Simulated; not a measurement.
# Geometry relaxation, with input and output: SrTiO₃ (part 1 of 3)

- system: SrTiO₃ (P1, 35 atoms in the cell)
- method: DFT PBE, scalar-relativistic, plane waves, PAW, no spin polarisation

The structure derives from a Materials Project entry. It belongs to a series of runs on one base structure; here: the perfect supercell shaken and relaxed.

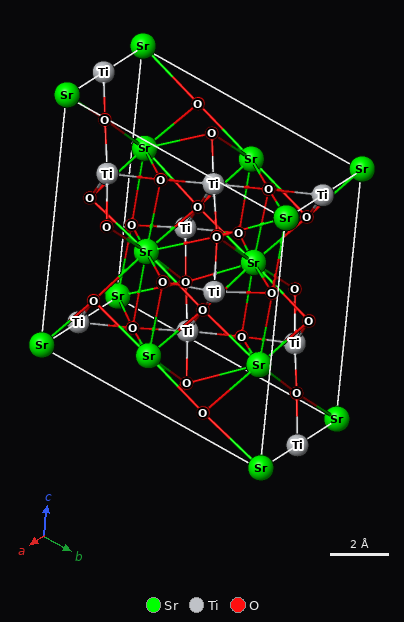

**Figure 1.** The input geometry (ball-and-stick view of the cell of the calculation, seen slightly off an axis).

### Key numbers

- outcome: converged
- space group (tolerance 0.01 Å): P1 (1) → R3m (160)
- electrons treated: 280
- free energy: −54281.4659 eV
- Fermi energy: 10.669 eV
- gap on the k-point mesh: 2.19 eV
- final volume: 426.98 Å³
- largest force (length of the vector) at the end: 0.004 eV/Å
- final cell: a = 6.818 Å, b = 8.802 Å, c = 8.802 Å, α = 113.58°, β = 104.96°, γ = 104.96°
- hardware: 8 threads of Arm Neoverse V1, 24 GiB of memory available, shared host
- wall time: 2.3 min (CPU time 18 min)
- peak memory: 3.2 GiB

### Input file
```yaml
crystal:
  lattice:
    - [-3.9364351278, 3.9364351278, -3.9364351278]
    - [7.8728702555, 3.9364351278, 0.0]
    - [0.0, -7.8728702555, -3.9364351278]
  atoms:
    - { symbol: Sr, position: [0.5659041674, 0.2810535413, 0.432263517] }
    - { symbol: Sr, position: [0.85649567, 0.4254290646, 0.1434260142] }
    - { symbol: Sr, position: [0.2790376451, 0.1399270115, 0.7196739763] }
    - { symbol: Sr, position: [0.1349831552, 0.5617553965, 0.8559968179] }
    - { symbol: Sr, position: [0.4324413555, 0.707643902, 0.5720264285] }
    - { symbol: Sr, position: [0.7084556093, 0.8609571858, 0.2929585954] }
    - { symbol: Sr, position: [0.0047348779, 0.0048628596, 0.0087535409] }
    - { symbol: Ti, position: [0.0763820703, 0.2894259607, 0.4356130355] }
    - { symbol: Ti, position: [0.3482260349, 0.4268289877, 0.1435355328] }
    - { symbol: Ti, position: [0.7776652424, 0.1437228001, 0.717583422] }
    - { symbol: Ti, position: [0.6446107193, 0.5659103658, 0.8574963078] }
    - { symbol: Ti, position: [0.9400944943, 0.7062731696, 0.5535252173] }
    - { symbol: Ti, position: [0.2198334169, 0.8561896635, 0.2800251806] }
    - { symbol: Ti, position: [0.4919244254, -0.0042400257, 0.99432881] }
    - { symbol: O, position: [0.934392311, 0.2121301014, 0.5701910319] }
    - { symbol: O, position: [0.2166109839, 0.3575904517, 0.2792475929] }
    - { symbol: O, position: [0.6415523291, 0.0679998358, 0.8694800606] }
    - { symbol: O, position: [0.5019540772, 0.4931470007, 0.9968034355] }
    - { symbol: O, position: [0.7893095221, 0.6485052329, 0.7162451094] }
    - { symbol: O, position: [0.0839605267, 0.7924502814, 0.4390865728] }
    - { symbol: O, position: [0.3612870502, 0.929922353, 0.144410451] }
    - { symbol: O, position: [0.7945590031, 0.1449823515, 0.2138723305] }
    - { symbol: O, position: [0.0724559817, 0.2891944454, 0.9310848549] }
    - { symbol: O, position: [0.4904816821, -0.0088385203, 0.4889338649] }
    - { symbol: O, position: [0.359374718, 0.4218303405, 0.6397743898] }
    - { symbol: O, position: [0.6494376628, 0.5770436868, 0.3604375275] }
    - { symbol: O, position: [0.9212984194, 0.7066681622, 0.0659989921] }
    - { symbol: O, position: [0.2079239114, 0.8508635139, 0.7799639163] }
    - { symbol: O, position: [1.0066281641, 0.5020246326, 0.5051895888] }
    - { symbol: O, position: [0.2860279255, 0.6436045223, 0.2156225765] }
    - { symbol: O, position: [0.7093915203, 0.3561260456, 0.7847430175] }
    - { symbol: O, position: [0.5779362968, 0.7864639113, 0.9313367941] }
    - { symbol: O, position: [0.8666495581, 0.935858068, 0.6464850011] }
    - { symbol: O, position: [0.1433381016, 0.0768120012, 0.3547062205] }
    - { symbol: O, position: [0.4278219904, 0.2129790743, 0.0663366993] }
basis:
  ecutwfc: 420
  xc_grid: 2
kpoints:
  mp_grid: { grid: [3, 3, 3], shift: [0.0, 0.0, 0.0] }
hamiltonian:
  xc: pbe
scf:
  occupations: { method: gaussian, width: 0.02 }
output:
  forces: true
  stress: false
  eigenvalues: true
relax:
  adjacent_minimum: "off"
  f_tol: 0.03
  max_steps: 25
```

Run as:
```bash
dft run input.yaml --threads 8 --pin off --max-ram 16384MiB --backend cpu --events-out ev --progress --plain --runs-dir out
```

### What the program printed
```
Engine: dft, aarch64-unknown-linux-gnu
Pseudopotentials: kind: paw
Pseudopotential: Sr, paw, valence charge 10, recommended cutoff 420 eV (normal), Sr.paw
Pseudopotential: Ti, paw, valence charge 12, recommended cutoff 420 eV (normal), Ti.paw
Pseudopotential: O, paw, valence charge 6, recommended cutoff 420 eV (normal), O.paw
Functional definition: PBE
  parameter kappa = 0.804
  parameter beta = 0.06672455060314922
  exchange = pbe_x(kappa = kappa, mu = beta*pi^2/3)
  correlation = pbe_c(beta = beta)
Crystal: 35 atoms, lattice volume = 426.980 Å³
Basis set: ecut = 420 eV, 8365 PW (Γ), exchange–correlation on 96×120×120 points (8 copies of the dense FFT grid, shifted against one another)
Bands: 175, of which v1, the nominal top of the filled ones, is band 140 counted from 1 (139 counted from 0)
Symmetry: 1 space group operations
Space group: P1 (ITA 1), of the structure as read, at distance tolerance 7.5e-5 Å
k-points: 14 of 27 (time reversal used)
Non-local potential: Sr, projectors of the file, l = 0: 3, l = 1: 2, l = 2: 2
Non-local potential: Ti, projectors of the file, l = 0: 3, l = 1: 2, l = 2: 3, l = 3: 1
Non-local potential: O, projectors of the file, l = 0: 2, l = 1: 2, l = 2: 1
PAW form: soft (Blöchl's): semilocal exchange-correlation on the pseudo side does not see the compensation charge
PAW one-centre angular grid: Sr, 110 points (default); XC on 64 Gauss nodes
PAW one-centre angular grid: Ti, 590 points (default); XC on 64 Gauss nodes
PAW one-centre angular grid: O, 110 points (default); XC on 64 Gauss nodes
Initial density: superposition of atomic densities (neutral atoms: chi_scale 0, normalization atom), corrected by the library's trained network
Initial wavefunctions: pseudopotential atomic-orbital guess
Functional: x = pbe(κ = 0.804, μ = 0.2195149727645171), c = pbe(β = 0.06672455060314922)
SCF iter   1: F=—  HF=-54280.418312 eV  |F-HF|=—  |Δ(HF+E_count)|=         —  Δρ=1.96e-3  dr2=1.01e-2  ethr=1.77e-3  ⟨swp⟩=7.4  Hψ=11016  notcnv=0  defer=58
preconditioner: auto → Resta (q_TF=auto, 2.543 Å⁻¹)  ε∞=5.7  [insulator: Δε(μ)=1.791 eV  Ē_g=12.032 eV  σ=0.020 eV  W_gap=1.00  n_scr=108 (ndim 8)  ℏωp=26.0 eV  f_vac=0.001  D(μ)=0.00/eV (n_scr^D=0)  ε∞_Penn≈5.7]
SCF iter   2: F=—  HF=-54280.421864 eV  |F-HF|=—  |Δ(HF+E_count)|=   3.55e-3  Δρ=8.98e-4  dr2=1.58e-3  ethr=3.59e-6  ⟨swp⟩=3.0  Hψ=4534  notcnv=0  defer=400
SCF iter   3: F=—  HF=-54280.422872 eV  |F-HF|=—  |Δ(HF+E_count)|=   1.01e-3  Δρ=1.86e-4  dr2=1.49e-4  ethr=5.66e-7  ⟨swp⟩=2.0  Hψ=2925  notcnv=0  defer=400
iter 4 did not close the SCF: its close was put off for the readings that it lacked (scf_convergence_deferred on its scf_iter line)
SCF iter   4: F=-54280.422886 eV  HF=-54280.422895 eV  |F-HF|=8.58e-6  |Δ(HF+E_count)|=   2.29e-5  Δρ=4.40e-5  dr2=1.55e-5  ethr=5.32e-8  ⟨swp⟩=2.0  Hψ=2924  notcnv=0  defer=400
iter 5 did not close the SCF: its close was put off for the readings that it lacked (scf_convergence_deferred on its scf_iter line)
SCF iter   5: F=-54280.422893 eV  HF=-54280.422894 eV  |F-HF|=8.85e-7  |Δ(HF+E_count)|=   3.13e-7  Δρ=2.23e-5  dr2=1.90e-6  ethr=5.53e-9  ⟨swp⟩=2.1  Hψ=3241  notcnv=0  defer=400
SCF iter   6: F=-54280.422894 eV  HF=-54280.422894 eV  |F-HF|=6.86e-9  |Δ(HF+E_count)|=   7.40e-8  Δρ=3.57e-6  dr2=4.93e-8  ethr=6.77e-10  ⟨swp⟩=11.6  Hψ=12454  notcnv=0
SCF 1 converged in 6 iterations: F = -54280.422894 eV  dr2 = 4.93e-8
  greatest PAW one-centre occupation: 0.999 electrons in one spin orbital (limit 2), on the Ti atom at site 10 (counted from 0), in its partial waves of l = 0
relax step   1: F+E_penalty+E_count = -54280.42289432 eV  Δ(F+E_penalty+E_count) = +0.000e0 eV  max|allowed force component| = 2.615e0 eV/Å  Δτ_max = 0.0000 Å  (6 SCF iters, dr2 threshold 2.25e-5 eV, accepted)
Initial density: handed on by an earlier stage of this run
Initial wavefunctions: those handed on with the density
iter 1 solved again at ethr=4.92e-4 eV; its pass at ethr=3.10e-3 eV (dr2=1.38e0 eV) is discarded
SCF iter   1: F=—  HF=-54281.407893 eV  |F-HF|=—  |Δ(HF+E_count)|=         —  Δρ=1.34e-2  dr2=1.37e0  ethr=4.92e-4  ⟨swp⟩=1.0  Hψ=8703  notcnv=0  defer=405
preconditioner: auto → Resta (q_TF=auto, 2.543 Å⁻¹)  ε∞=5.6  [insulator: Δε(μ)=1.857 eV  Ē_g=12.082 eV  σ=0.020 eV  W_gap=1.00  n_scr=108 (ndim 8)  ℏωp=26.0 eV  f_vac=0.001  D(μ)=0.00/eV (n_scr^D=0)  ε∞_Penn≈5.6]
SCF iter   2: F=—  HF=-54281.144255 eV  |F-HF|=—  |Δ(HF+E_count)|=   2.64e-1  Δρ=6.35e-3  dr2=3.84e-1  ethr=4.91e-4  ⟨swp⟩=2.6  Hψ=3314  notcnv=0  defer=405
SCF iter   3: F=—  HF=-54281.036435 eV  |F-HF|=—  |Δ(HF+E_count)|=   1.08e-1  Δρ=1.41e-3  dr2=1.68e-2  ethr=1.37e-4  ⟨swp⟩=3.2  Hψ=3390  notcnv=0  defer=405
SCF iter   4: F=—  HF=-54281.033043 eV  |F-HF|=—  |Δ(HF+E_count)|=   3.39e-3  Δρ=5.43e-4  dr2=1.23e-3  ethr=6.01e-6  ⟨swp⟩=2.3  Hψ=4019  notcnv=0  defer=405
SCF iter   5: F=—  HF=-54281.033153 eV  |F-HF|=—  |Δ(HF+E_count)|=   1.10e-4  Δρ=1.36e-4  dr2=7.97e-5  ethr=4.41e-7  ⟨swp⟩=2.0  Hψ=3512  notcnv=0  defer=405
SCF iter   6: F=-54281.033182 eV  HF=-54281.033187 eV  |F-HF|=5.00e-6  |Δ(HF+E_count)|=   3.36e-5  Δρ=6.44e-5  dr2=1.28e-5  ethr=2.85e-8  ⟨swp⟩=14.2  Hψ=13414  notcnv=0
SCF 2 converged in 6 iterations: F = -54281.033182 eV  dr2 = 1.28e-5
  greatest PAW one-centre occupation: 0.999 electrons in one spin orbital (limit 2), on the Ti atom at site 7 (counted from 0), in its partial waves of l = 0
relax step   2: F+E_penalty+E_count = -54281.03318189 eV  Δ(F+E_penalty+E_count) = -6.103e-1 eV  max|allowed force component| = 8.601e-1 eV/Å  Δτ_max = 0.1952 Å  (6 SCF iters, dr2 threshold 1.00e-4 eV, accepted)
iter 1 solved again at ethr=4.43e-4 eV; its pass at ethr=3.10e-3 eV (dr2=1.24e0 eV) is discarded
SCF iter   1: F=—  HF=-54281.748183 eV  |F-HF|=—  |Δ(HF+E_count)|=         —  Δρ=1.16e-2  dr2=1.26e0  ethr=4.43e-4  ⟨swp⟩=1.0  Hψ=7750  notcnv=0  defer=408
preconditioner: auto → Resta (q_TF=auto, 2.543 Å⁻¹)  ε∞=5.7  [insulator: Δε(μ)=1.858 eV  Ē_g=12.056 eV  σ=0.020 eV  W_gap=1.00  n_scr=108 (ndim 8)  ℏωp=26.0 eV  f_vac=0.000  D(μ)=0.00/eV (n_scr^D=0)  ε∞_Penn≈5.7]
SCF iter   2: F=—  HF=-54281.514948 eV  |F-HF|=—  |Δ(HF+E_count)|=   2.33e-1  Δρ=5.90e-3  dr2=3.98e-1  ethr=4.43e-4  ⟨swp⟩=3.7  Hψ=3080  notcnv=0  defer=408
SCF iter   3: F=—  HF=-54281.404189 eV  |F-HF|=—  |Δ(HF+E_count)|=   1.11e-1  Δρ=1.34e-3  dr2=1.35e-2  ethr=1.42e-4  ⟨swp⟩=3.9  Hψ=3399  notcnv=0  defer=408
SCF iter   4: F=—  HF=-54281.401841 eV  |F-HF|=—  |Δ(HF+E_count)|=   2.35e-3  Δρ=5.48e-4  dr2=1.12e-3  ethr=4.80e-6  ⟨swp⟩=2.4  Hψ=4098  notcnv=0  defer=412
SCF iter   5: F=—  HF=-54281.401971 eV  |F-HF|=—  |Δ(HF+E_count)|=   1.30e-4  Δρ=1.13e-4  dr2=6.34e-5  ethr=4.01e-7  ⟨swp⟩=2.0  Hψ=3486  notcnv=0  defer=412
SCF iter   6: F=-54281.401997 eV  HF=-54281.401997 eV  |F-HF|=3.25e-7  |Δ(HF+E_count)|=   2.63e-5  Δρ=4.11e-5  dr2=5.92e-6  ethr=1.65e-8  ⟨swp⟩=14.1  Hψ=12494  notcnv=0
SCF 3 converged in 6 iterations: F = -54281.401997 eV  dr2 = 5.92e-6
  greatest PAW one-centre occupation: 0.999 electrons in one spin orbital (limit 2), on the Ti atom at site 9 (counted from 0), in its partial waves of l = 0
relax step   3: F+E_penalty+E_count = -54281.40199699 eV  Δ(F+E_penalty+E_count) = -3.688e-1 eV  max|allowed force component| = 1.571e-1 eV/Å  Δτ_max = 0.2000 Å  (6 SCF iters, dr2 threshold 4.62e-5 eV, accepted)
SCF iter   1: F=—  HF=-54281.523215 eV  |F-HF|=—  |Δ(HF+E_count)|=         —  Δρ=8.11e-3  dr2=2.25e-1  ethr=1.74e-3  ⟨swp⟩=4.1  Hψ=4967  notcnv=0  defer=412
preconditioner: auto → Resta (q_TF=auto, 2.543 Å⁻¹)  ε∞=5.7  [insulator: Δε(μ)=2.068 eV  Ē_g=12.068 eV  σ=0.020 eV  W_gap=1.00  n_scr=108 (ndim 8)  ℏωp=26.0 eV  f_vac=0.000  D(μ)=0.00/eV (n_scr^D=0)  ε∞_Penn≈5.7]
SCF iter   2: F=—  HF=-54281.478421 eV  |F-HF|=—  |Δ(HF+E_count)|=   4.48e-2  Δρ=4.41e-3  dr2=7.23e-2  ethr=8.04e-5  ⟨swp⟩=2.0  Hψ=3214  notcnv=0  defer=412
SCF iter   3: F=—  HF=-54281.460756 eV  |F-HF|=—  |Δ(HF+E_count)|=   1.77e-2  Δρ=5.55e-4  dr2=9.38e-4  ethr=2.58e-5  ⟨swp⟩=2.6  Hψ=3703  notcnv=0  defer=412
SCF iter   4: F=—  HF=-54281.460056 eV  |F-HF|=—  |Δ(HF+E_count)|=   7.01e-4  Δρ=1.30e-4  dr2=7.33e-5  ethr=3.35e-7  ⟨swp⟩=2.2  Hψ=3724  notcnv=0  defer=412
SCF iter   5: F=—  HF=-54281.460069 eV  |F-HF|=—  |Δ(HF+E_count)|=   1.31e-5  Δρ=3.78e-5  dr2=7.11e-6  ethr=2.62e-8  ⟨swp⟩=2.1  Hψ=3652  notcnv=0  defer=412
SCF iter   6: F=-54281.460071 eV  HF=-54281.460071 eV  |F-HF|=2.22e-7  |Δ(HF+E_count)|=   1.89e-6  Δρ=1.49e-5  dr2=6.74e-7  ethr=5.51e-10  ⟨swp⟩=15.0  Hψ=13106  notcnv=0
SCF 4 converged in 6 iterations: F = -54281.460071 eV  dr2 = 6.74e-7
  greatest PAW one-centre occupation: 0.999 electrons in one spin orbital (limit 2), on the Ti atom at site 8 (counted from 0), in its partial waves of l = 0
relax step   4: F+E_penalty+E_count = -54281.46007055 eV  Δ(F+E_penalty+E_count) = -5.807e-2 eV  max|allowed force component| = 5.139e-2 eV/Å  Δτ_max = 0.0722 Å  (6 SCF iters, dr2 threshold 1.54e-6 eV, accepted)
SCF iter   1: F=—  HF=-54281.470975 eV  |F-HF|=—  |Δ(HF+E_count)|=         —  Δρ=1.84e-3  dr2=1.44e-2  ethr=5.41e-5  ⟨swp⟩=3.4  Hψ=5391  notcnv=0  defer=411
preconditioner: auto → Resta (q_TF=auto, 2.543 Å⁻¹)  ε∞=5.6  [insulator: Δε(μ)=2.176 eV  Ē_g=12.112 eV  σ=0.020 eV  W_gap=1.00  n_scr=108 (ndim 8)  ℏωp=26.0 eV  f_vac=0.000  D(μ)=0.00/eV (n_scr^D=0)  ε∞_Penn≈5.6]
SCF iter   2: F=—  HF=-54281.468171 eV  |F-HF|=—  |Δ(HF+E_count)|=   2.80e-3  Δρ=1.02e-3  dr2=4.79e-3  ethr=5.13e-6  ⟨swp⟩=1.0  Hψ=2828  notcnv=0  defer=411
SCF iter   3: F=—  HF=-54281.466841 eV  |F-HF|=—  |Δ(HF+E_count)|=   1.33e-3  Δρ=1.47e-4  dr2=1.02e-4  ethr=1.71e-6  ⟨swp⟩=2.0  Hψ=3248  notcnv=0  defer=411
SCF iter   4: F=—  HF=-54281.466844 eV  |F-HF|=—  |Δ(HF+E_count)|=   2.18e-6  Δρ=5.65e-5  dr2=9.78e-6  ethr=3.63e-8  ⟨swp⟩=2.0  Hψ=3505  notcnv=0  defer=411
SCF iter   5: F=—  HF=-54281.465933 eV  |F-HF|=—  |Δ(HF+E_count)|=   9.11e-4  Δρ=1.52e-5  dr2=8.30e-7  ethr=3.49e-9  ⟨swp⟩=2.0  Hψ=3509  notcnv=0  defer=411
SCF iter   6: F=-54281.465933 eV  HF=-54281.465933 eV  |F-HF|=1.51e-8  |Δ(HF+E_count)|=   3.23e-7  Δρ=3.26e-6  dr2=4.07e-8  ethr=3.57e-11  ⟨swp⟩=14.6  Hψ=12689  notcnv=0
SCF 5 converged in 6 iterations: F = -54281.465933 eV  dr2 = 4.07e-8
relax step   5: F+E_penalty+E_count = -54281.46593306 eV  Δ(F+E_penalty+E_count) = -5.863e-3 eV  max|allowed force component| = 3.144e-3 eV/Å  Δτ_max = 0.0197 Å  (6 SCF iters, accepted)
```

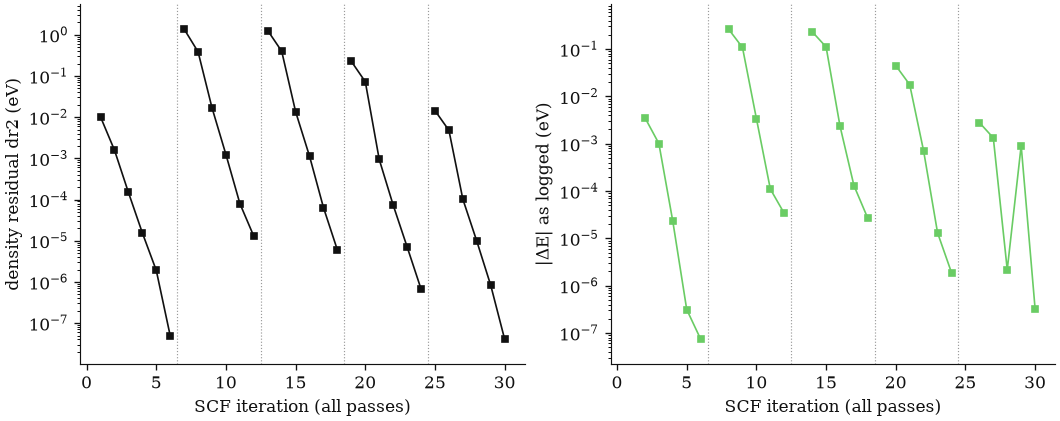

**Figure 2.** Convergence of the self-consistent field: density residual dr2 and size of the energy change against the SCF iteration. The dotted lines part the SCF passes of the relaxation: geometry steps, rejected trials and re-solves on a re-selected basis. The 5 passes take 6 iterations each, 30 in all.
